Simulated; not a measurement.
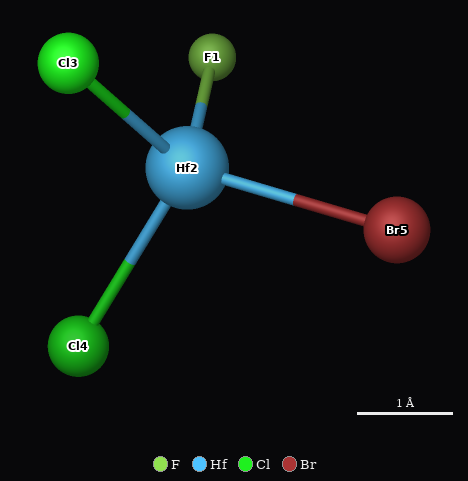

Figure 1. The starting structure (ball-and-stick view, seen at a tilt; atoms are numbered from 1 in the order of the input). Sticks mark near contacts. Bond lengths as drawn: Br–Hf 2.48 Å, Cl–Hf 2.32 Å and F–Hf 1.88 Å.

# Molecular dynamics, with input and output: HfBrCl₂F

HfBrCl₂F, SMILES [F][Hf]([Cl])([Cl])[Br], computed with UKS r2SCAN/def2-SVP.

The geometry comes from this level: PBE0-D4/def2-TZVP. Figures and captions count atoms from 1; the log counts them from 0 in places.

### The input
```yaml
crystal:
  periodic: [false, false, false]
  atoms:
    - {symbol: F, position_ang: [-0.348725, -0.370731, 1.889378]}
    - {symbol: Hf, position_ang: [-0.006088, -0.055124, 0.068115]}
    - {symbol: Cl, position_ang: [1.965051, -1.134560, -0.517529]}
    - {symbol: Cl, position_ang: [-1.772339, -0.901076, -1.180192]}
    - {symbol: Br, position_ang: [0.212001, 2.387790, -0.301171]}
basis:
  gaussian: {orbitals: def2-SVP}
magnetization: {spin_polarized: true, initial_magnetization: 0}
hamiltonian: {xc: {name: r2SCAN}}
md: {timestep: 2 fs, n_steps: 20, ensemble: nvt_nose_hoover, temperature: 1000, initial_velocities: maxwell_boltzmann, seed: 989}
```

Run on 4 threads of AMD EPYC, 23 GiB of memory available, shared host.

Launched with:
```bash
dft run in.yaml --threads 4 --pin off --events-out ev --progress --plain --max-ram 10444MiB
```

### The program's output
```
Functional definition: r2SCAN
  name "r2SCAN"
  cite "Furness, Kaplan, Ning, Perdew & Sun, J. Phys. Chem. Lett. 11, 8208 (2020) doi:10.1021/acs.jpclett.0c02405"
  cite "Furness, Kaplan, Ning, Perdew & Sun, J. Phys. Chem. Lett. 11, 9248 (2020) doi:10.1021/acs.jpclett.0c03077"
  parent r2scan
  parameter k0 = 0.174
  parameter k1 = 0.065
  parameter a1 = 4.9479
  exchange = r2scan_x(k0 = k0, k1 = k1, a1 = a1)
  correlation = r2scan_c
1197 factors; their error is unknown
mean field evaluation 1: about -99101.4084 eV, gradient 2.6e1 eV
mean field evaluation 2: about -99077.7490 eV, gradient 8.9e1 eV
mean field evaluation 4: about -99103.7408 eV, gradient 2.8e0 eV
mean field evaluation 8: about -99103.6397 eV, gradient 2.2e-1 eV
mean field evaluation 16: about -99103.6398 eV, gradient 7.5e-5 eV
mean field -99103.63983605 eV, -3641.9915891151 hartree, gradient 7.5e-5 eV, S^2 0.000000; 0 other end points of the search recorded, 0 dependent functions left out
the calculation of the forces begins
reference -99103.63987182 eV, -3641.9915904295 hartree; 45, 45 occupied and 69, 69 virtual orbitals, 1197 factors
md step     0: t =     0.00 fs  T =  1000.0 K  F+E_penalty+E_count = -99103.63983605 eV  E_kin = 0.387780 eV  conserved = -99103.25205605 eV  (31 SCF iters)
these checks for a lower state are left out or cut short: starts, cluster_reference, orbital_swaps, neighbouring_geometries, increment
1197 factors; their error is unknown
mean field -99103.62493711 eV, -3641.9910415891 hartree, gradient 8.7e-6 eV, S^2 0.000000; 0 other end points of the search recorded, 0 dependent functions left out
[... from here on the field's lines of each further geometry are left out, up to the last ...]
md step     1: t =     2.00 fs  T =   961.9 K  F+E_penalty+E_count = -99103.62493711 eV  E_kin = 0.372992 eV  conserved = -99103.25194648 eV  (32 SCF iters)
md step     2: t =     4.00 fs  T =   904.5 K  F+E_penalty+E_count = -99103.60251301 eV  E_kin = 0.350743 eV  conserved = -99103.25178437 eV  (33 SCF iters)
md step     3: t =     6.00 fs  T =   834.7 K  F+E_penalty+E_count = -99103.57520987 eV  E_kin = 0.323666 eV  conserved = -99103.25159671 eV  (33 SCF iters)
md step     4: t =     8.00 fs  T =   760.2 K  F+E_penalty+E_count = -99103.54606123 eV  E_kin = 0.294775 eV  conserved = -99103.25141412 eV  (35 SCF iters)
md step     5: t =    10.00 fs  T =   688.5 K  F+E_penalty+E_count = -99103.51800923 eV  E_kin = 0.266998 eV  conserved = -99103.25126209 eV  (33 SCF iters)
md step     6: t =    12.00 fs  T =   626.1 K  F+E_penalty+E_count = -99103.49350651 eV  E_kin = 0.242777 eV  conserved = -99103.25115488 eV  (33 SCF iters)
md step     7: t =    14.00 fs  T =   577.3 K  F+E_penalty+E_count = -99103.47429851 eV  E_kin = 0.223861 eV  conserved = -99103.25109325 eV  (34 SCF iters)
md step     8: t =    16.00 fs  T =   544.8 K  F+E_penalty+E_count = -99103.46139619 eV  E_kin = 0.211267 eV  conserved = -99103.25107304 eV  (33 SCF iters)
md step     9: t =    18.00 fs  T =   529.6 K  F+E_penalty+E_count = -99103.45514115 eV  E_kin = 0.205349 eV  conserved = -99103.25108857 eV  (33 SCF iters)
md step    10: t =    20.00 fs  T =   530.9 K  F+E_penalty+E_count = -99103.45529317 eV  E_kin = 0.205881 eV  conserved = -99103.25113579 eV  (33 SCF iters)
md step    11: t =    22.00 fs  T =   547.0 K  F+E_penalty+E_count = -99103.46110349 eV  E_kin = 0.212132 eV  conserved = -99103.25120994 eV  (33 SCF iters)
md step    12: t =    24.00 fs  T =   574.9 K  F+E_penalty+E_count = -99103.47138842 eV  E_kin = 0.222938 eV  conserved = -99103.25130525 eV  (33 SCF iters)
md step    13: t =    26.00 fs  T =   610.6 K  F+E_penalty+E_count = -99103.48462138 eV  E_kin = 0.236797 eV  conserved = -99103.25141259 eV  (33 SCF iters)
md step    14: t =    28.00 fs  T =   649.8 K  F+E_penalty+E_count = -99103.49906678 eV  E_kin = 0.251994 eV  conserved = -99103.25151985 eV  (33 SCF iters)
md step    15: t =    30.00 fs  T =   687.9 K  F+E_penalty+E_count = -99103.51295117 eV  E_kin = 0.266772 eV  conserved = -99103.25161751 eV  (33 SCF iters)
md step    16: t =    32.00 fs  T =   720.7 K  F+E_penalty+E_count = -99103.52460398 eV  E_kin = 0.279456 eV  conserved = -99103.25170299 eV  (34 SCF iters)
md step    17: t =    34.00 fs  T =   744.1 K  F+E_penalty+E_count = -99103.53252464 eV  E_kin = 0.288542 eV  conserved = -99103.25177182 eV  (35 SCF iters)
md step    18: t =    36.00 fs  T =   755.0 K  F+E_penalty+E_count = -99103.53546522 eV  E_kin = 0.292771 eV  conserved = -99103.25181415 eV  (32 SCF iters)
md step    19: t =    38.00 fs  T =   751.0 K  F+E_penalty+E_count = -99103.53253005 eV  E_kin = 0.291216 eV  conserved = -99103.25183791 eV  (35 SCF iters)
the calculation of the forces begins
reference -99103.52318088 eV, -3641.9873021168 hartree; 45, 45 occupied and 69, 69 virtual orbitals, 1197 factors
1197 factors; their error is unknown
mean field evaluation 192: about -99103.5231 eV, gradient 1.8e-3 eV
mean field -99103.52314494 eV, -3641.9873007957 hartree, gradient 1.2e-5 eV, S^2 0.000000; 1 other end points of the search recorded, 0 dependent functions left out
the calculation of the forces begins
reference -99103.52318088 eV, -3641.9873021168 hartree; 45, 45 occupied and 69, 69 virtual orbitals, 1197 factors
md step    20: t =    40.00 fs  T =   730.5 K  F+E_penalty+E_count = -99103.52314494 eV  E_kin = 0.283279 eV  conserved = -99103.25184063 eV  (33 SCF iters)
```

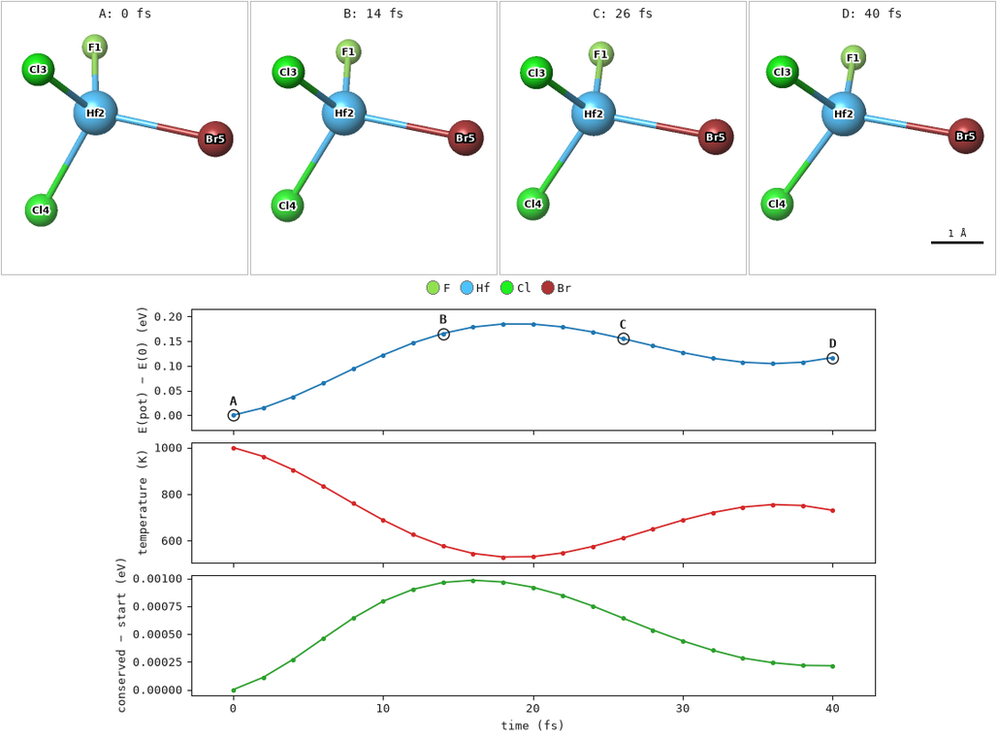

Figure 2. Frames of the molecular dynamics (ball-and-stick, seen at a tilt) above the curves, on which the letters mark them. The trajectory kept here has 21 frames over 40 fs. The temperature starts at 1000 K, ranges from 530 to 1000 K and averages 664 K over the second half. The potential energy ends 0.117 eV above its first value. The conserved quantity stays within 0.00098 eV. After an unweighted best fit of the last frame on the first, the root-mean-square displacement is 0.18 Å.

```
Total energy: -99103.52318088 eV, -3641.9873021168 hartree
Atom 0 at    -0.584973    -0.160442     1.858295 Å, force     0.454877    -0.160828    -0.498584 eV/Å
Atom 1 at    -0.004527    -0.040924     0.040544 Å, force    -0.260308    -0.171746     0.370308 eV/Å
Atom 2 at     1.960305    -1.191513    -0.620095 Å, force    -0.294749     0.242367     0.311790 eV/Å
Atom 3 at    -1.749250    -1.131002    -1.097286 Å, force     0.160458     0.315285    -0.000404 eV/Å
Atom 4 at     0.256547     2.433348    -0.223471 Å, force    -0.060277    -0.225078    -0.183111 eV/Å
Dipole moment:     0.056078     0.043509    -0.031018 e Å
```

### Trajectory as extended XYZ (Å, eV, eV/Å), 21 frames, from step=0 to step=20
```
5
Properties=species:S:1:pos:R:3:forces:R:3 step=0 time_fs=0.0 energy=-99103.63984 temperature=1000.0
F    -0.3487   -0.3707    1.8894   -0.0767  -0.0672   0.4090
Hf   -0.0061   -0.0551    0.0681    0.0450   0.1844  -0.1886
Cl    1.9651   -1.1346   -0.5175    0.2433  -0.1306  -0.0639
Cl   -1.7723   -0.9011   -1.1802   -0.2206  -0.1016  -0.1462
Br    0.2120    2.3878   -0.3012    0.0090   0.1150  -0.0103
5
Properties=species:S:1:pos:R:3:forces:R:3 step=1 time_fs=2.0 energy=-99103.62494 temperature=961.9
F    -0.3616   -0.3566    1.8794   -0.1043  -0.1272   0.6488
Hf   -0.0048   -0.0572    0.0656   -0.0327   0.4941  -0.2429
Cl    1.9515   -1.1299   -0.5195    0.5016  -0.2781  -0.1267
Cl   -1.7633   -0.9089   -1.1701   -0.3703  -0.1723  -0.2595
Br    0.2143    2.3904   -0.2969    0.0058   0.0835  -0.0196
5
Properties=species:S:1:pos:R:3:forces:R:3 step=2 time_fs=4.0 energy=-99103.60251 temperature=904.5
F    -0.3746   -0.3427    1.8708   -0.1258  -0.1764   0.8431
Hf   -0.0036   -0.0591    0.0631   -0.1244   0.7949  -0.2520
Cl    1.9384   -1.1255   -0.5215    0.7635  -0.4276  -0.1915
Cl   -1.7546   -0.9169   -1.1602   -0.5160  -0.2425  -0.3699
Br    0.2165    2.3931   -0.2927    0.0028   0.0515  -0.0298
5
Properties=species:S:1:pos:R:3:forces:R:3 step=3 time_fs=6.0 energy=-99103.57521 temperature=834.7
F    -0.3880   -0.3291    1.8638   -0.1367  -0.2127   0.9739
Hf   -0.0024   -0.0609    0.0605   -0.2310   1.0772  -0.2026
Cl    1.9262   -1.1217   -0.5238    1.0212  -0.5745  -0.2563
Cl   -1.7465   -0.9251   -1.1508   -0.6536  -0.3096  -0.4743
Br    0.2188    2.3958   -0.2884    0.0000   0.0195  -0.0408
5
Properties=species:S:1:pos:R:3:forces:R:3 step=4 time_fs=8.0 energy=-99103.54606 temperature=760.2
F    -0.4016   -0.3160    1.8589   -0.1328  -0.2353   1.0288
Hf   -0.0012   -0.0625    0.0579   -0.3502   1.3314  -0.0887
Cl    1.9151   -1.1184   -0.5264    1.2638  -0.7127  -0.3181
Cl   -1.7392   -0.9337   -1.1418   -0.7780  -0.3710  -0.5695
Br    0.2211    2.3985   -0.2842   -0.0027  -0.0124  -0.0525
5
Properties=species:S:1:pos:R:3:forces:R:3 step=5 time_fs=10.0 energy=-99103.51801 temperature=688.5
F    -0.4154   -0.3034    1.8560   -0.1118  -0.2451   1.0034
Hf   -0.0001   -0.0637    0.0553   -0.4785   1.5487   0.0869
Cl    1.9054   -1.1159   -0.5293    1.4801  -0.8360  -0.3735
Cl   -1.7326   -0.9427   -1.1335   -0.8844  -0.4240  -0.6520
Br    0.2234    2.4012   -0.2800   -0.0054  -0.0437  -0.0648
5
Properties=species:S:1:pos:R:3:forces:R:3 step=6 time_fs=12.0 energy=-99103.49351 temperature=626.1
F    -0.4295   -0.2912    1.8551   -0.0733  -0.2440   0.9021
Hf    0.0009   -0.0647    0.0526   -0.6097   1.7220   0.3134
Cl    1.8973   -1.1143   -0.5326    1.6593  -0.9380  -0.4194
Cl   -1.7271   -0.9522   -1.1259   -0.9684  -0.4660  -0.7187
Br    0.2256    2.4039   -0.2759   -0.0079  -0.0740  -0.0774
5
Properties=species:S:1:pos:R:3:forces:R:3 step=7 time_fs=14.0 energy=-99103.47430 temperature=577.3
F    -0.4438   -0.2796    1.8561   -0.0187  -0.2347   0.7372
Hf    0.0017   -0.0652    0.0501   -0.7358   1.8455   0.5728
Cl    1.8909   -1.1138   -0.5363    1.7917  -1.0131  -0.4525
Cl   -1.7225   -0.9622   -1.1191   -1.0267  -0.4947  -0.7673
Br    0.2279    2.4066   -0.2717   -0.0105  -0.1029  -0.0902
5
Properties=species:S:1:pos:R:3:forces:R:3 step=8 time_fs=16.0 energy=-99103.46140 temperature=544.8
F    -0.4581   -0.2684    1.8586    0.0485  -0.2201   0.5264
Hf    0.0024   -0.0654    0.0476   -0.8477   1.9154   0.8425
Cl    1.8866   -1.1143   -0.5406    1.8692  -1.0569  -0.4700
Cl   -1.7191   -0.9727   -1.1131   -1.0568  -0.5083  -0.7961
Br    0.2301    2.4092   -0.2677   -0.0133  -0.1301  -0.1028
5
Properties=species:S:1:pos:R:3:forces:R:3 step=9 time_fs=18.0 energy=-99103.45514 temperature=529.6
F    -0.4723   -0.2577    1.8622    0.1237  -0.2031   0.2895
Hf    0.0030   -0.0651    0.0454   -0.9372   1.9299   1.0993
Cl    1.8842   -1.1160   -0.5454    1.8870  -1.0663  -0.4700
Cl   -1.7169   -0.9838   -1.1080   -1.0573  -0.5054  -0.8039
Br    0.2324    2.4117   -0.2636   -0.0163  -0.1551  -0.1150
5
Properties=species:S:1:pos:R:3:forces:R:3 step=10 time_fs=20.0 energy=-99103.45529 temperature=530.9
F    -0.4863   -0.2473    1.8664    0.2021  -0.1857   0.0462
Hf    0.0033   -0.0645    0.0434   -0.9982   1.8897   1.3223
Cl    1.8839   -1.1189   -0.5507    1.8439  -1.0406  -0.4515
Cl   -1.7158   -0.9954   -1.1037   -1.0282  -0.4857  -0.7907
Br    0.2347    2.4142   -0.2596   -0.0195  -0.1776  -0.1263
5
Properties=species:S:1:pos:R:3:forces:R:3 step=11 time_fs=22.0 energy=-99103.46110 temperature=547.0
F    -0.4999   -0.2374    1.8706    0.2788  -0.1697  -0.1866
Hf    0.0034   -0.0634    0.0416   -1.0274   1.7974   1.4957
Cl    1.8857   -1.1229   -0.5565    1.7426  -0.9811  -0.4148
Cl   -1.7158   -1.0076   -1.1003   -0.9710  -0.4494  -0.7575
Br    0.2369    2.4166   -0.2557   -0.0230  -0.1972  -0.1367
5
Properties=species:S:1:pos:R:3:forces:R:3 step=12 time_fs=24.0 energy=-99103.47139 temperature=574.9
F    -0.5129   -0.2277    1.8745    0.3499  -0.1560  -0.3953
Hf    0.0033   -0.0619    0.0402   -1.0241   1.6580   1.6089
Cl    1.8893   -1.1279   -0.5627    1.5892  -0.8910  -0.3615
Cl   -1.7168   -1.0203   -1.0977   -0.8883  -0.3972  -0.7061
Br    0.2391    2.4189   -0.2519   -0.0267  -0.2138  -0.1460
5
Properties=species:S:1:pos:R:3:forces:R:3 step=13 time_fs=26.0 energy=-99103.48462 temperature=610.6
F    -0.5252   -0.2184    1.8776    0.4121  -0.1453  -0.5698
Hf    0.0029   -0.0601    0.0391   -0.9903   1.4782   1.6566
Cl    1.8947   -1.1340   -0.5694    1.3928  -0.7750  -0.2938
Cl   -1.7189   -1.0334   -1.0959   -0.7840  -0.3309  -0.6390
Br    0.2414    2.4211   -0.2480   -0.0306  -0.2270  -0.1541
5
Properties=species:S:1:pos:R:3:forces:R:3 step=14 time_fs=28.0 energy=-99103.49907 temperature=649.8
F    -0.5368   -0.2093    1.8795    0.4628  -0.1379  -0.7031
Hf    0.0024   -0.0579    0.0384   -0.9298   1.2672   1.6382
Cl    1.9015   -1.1409   -0.5763    1.1645  -0.6398  -0.2147
Cl   -1.7218   -1.0470   -1.0948   -0.6627  -0.2528  -0.5594
Br    0.2436    2.4232   -0.2443   -0.0348  -0.2368  -0.1610
5
Properties=species:S:1:pos:R:3:forces:R:3 step=15 time_fs=30.0 energy=-99103.51295 temperature=687.9
F    -0.5474   -0.2005    1.8800    0.5002  -0.1338  -0.7908
Hf    0.0016   -0.0555    0.0381   -0.8480   1.0348   1.5568
Cl    1.9097   -1.1485   -0.5836    0.9166  -0.4922  -0.1282
Cl   -1.7254   -1.0608   -1.0942   -0.5297  -0.1658  -0.4710
Br    0.2458    2.4252   -0.2407   -0.0391  -0.2431  -0.1667
5
Properties=species:S:1:pos:R:3:forces:R:3 step=16 time_fs=32.0 energy=-99103.52460 temperature=720.7
F    -0.5570   -0.1920    1.8789    0.5229  -0.1330  -0.8303
Hf    0.0007   -0.0528    0.0380   -0.7495   0.7897   1.4164
Cl    1.9189   -1.1566   -0.5910    0.6595  -0.3383  -0.0377
Cl   -1.7296   -1.0748   -1.0942   -0.3895  -0.0724  -0.3770
Br    0.2480    2.4270   -0.2371   -0.0434  -0.2459  -0.1714
5
Properties=species:S:1:pos:R:3:forces:R:3 step=17 time_fs=34.0 energy=-99103.53253 temperature=744.1
F    -0.5655   -0.1837    1.8761    0.5300  -0.1355  -0.8203
Hf   -0.0005   -0.0500    0.0383   -0.6379   0.5389   1.2215
Cl    1.9288   -1.1652   -0.5984    0.4020  -0.1832   0.0542
Cl   -1.7343   -1.0890   -1.0946   -0.2462   0.0251  -0.2802
Br    0.2501    2.4288   -0.2335   -0.0478  -0.2453  -0.1753
5
Properties=species:S:1:pos:R:3:forces:R:3 step=18 time_fs=36.0 energy=-99103.53546 temperature=755.0
F    -0.5730   -0.1757    1.8717    0.5210  -0.1411  -0.7606
Hf   -0.0017   -0.0470    0.0389   -0.5178   0.2910   0.9778
Cl    1.9392   -1.1740   -0.6058    0.1533  -0.0324   0.1446
Cl   -1.7392   -1.1031   -1.0954   -0.1043   0.1240  -0.1833
Br    0.2523    2.4304   -0.2301   -0.0522  -0.2414  -0.1784
5
Properties=species:S:1:pos:R:3:forces:R:3 step=19 time_fs=38.0 energy=-99103.53253 temperature=751.0
F    -0.5795   -0.1679    1.8657    0.4958  -0.1497  -0.6524
Hf   -0.0031   -0.0440    0.0396   -0.3918   0.0531   0.6920
Cl    1.9498   -1.1828   -0.6131   -0.0798   0.1099   0.2308
Cl   -1.7442   -1.1172   -1.0963    0.0323   0.2213  -0.0894
Br    0.2544    2.4319   -0.2268   -0.0564  -0.2346  -0.1809
5
Properties=species:S:1:pos:R:3:forces:R:3 step=20 time_fs=40.0 energy=-99103.52314 temperature=730.5
F    -0.5850   -0.1604    1.8583    0.4549  -0.1608  -0.4986
Hf   -0.0045   -0.0409    0.0405   -0.2603  -0.1717   0.3703
Cl    1.9603   -1.1915   -0.6201   -0.2947   0.2424   0.3118
Cl   -1.7492   -1.1310   -1.0973    0.1605   0.3153  -0.0004
Br    0.2565    2.4333   -0.2235   -0.0603  -0.2251  -0.1831
```

### Summary

- outcome: finished
- mean temperature over the second half: 664 K
- trajectory: 20 steps, 40 fs
- ensemble: nvt_nose_hoover
- temperature in the input: 1000 K
- time step: 2 fs
- potential energy (last step): −99103.5232 eV
- SCF solution under orbital rotations (last step): stable
- largest force (length of the vector) (last step): 0.694 eV/Å
- dipole moment (last step): 0.37 D
- wall time: 1.9 min (CPU time 7.2 min)
- peak memory: 0.36 GiB

### Remarks

So short a trajectory is not equilibrated. The temperature stays far from the 1000 K of the thermostat over the second half: the run isn't equilibrated.
